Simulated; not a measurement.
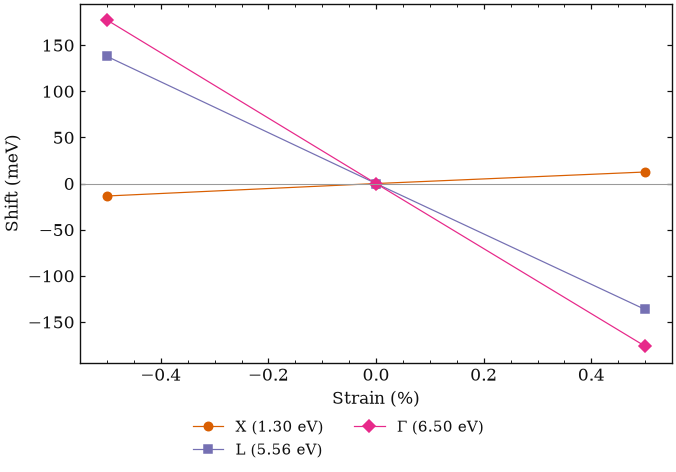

Shifts of the lowest conduction level at the points named, against the centre of the valence top at Γ (unstrained energies in the legend).

System: zincblende SiC, space group F-43m (No. 216), 2 atoms in the primitive cell, in a cell relaxed beforehand; cubic a = 4.329 Å. Here all lengths are changed by ±0.5 %, and the atoms are carried along without relaxing. Level of theory: LDA, built-in PAW set, no spin polarisation, no spin-orbit coupling, 8×8×8 k mesh, 420 eV cutoff, fixed occupations.

> How fast does each conduction level move?

For each 1 % of strain: +26 meV at X, −274 meV at L and −353 meV at Γ. Over dlnV = 3 % that gives deformation potentials of +0.9 eV at X, −9.1 eV at L and −11.8 eV at Γ, against the valence top.

The PAW data sets were made with another functional. LDA, GGA and most meta-GGA functionals understate gaps.

Cost: 3 timed runs behind this (inputs of 2 atoms) took 0.98 s of wall time each, on one thread of Arm Neoverse V2. The hosts were shared, and the program was a development build.
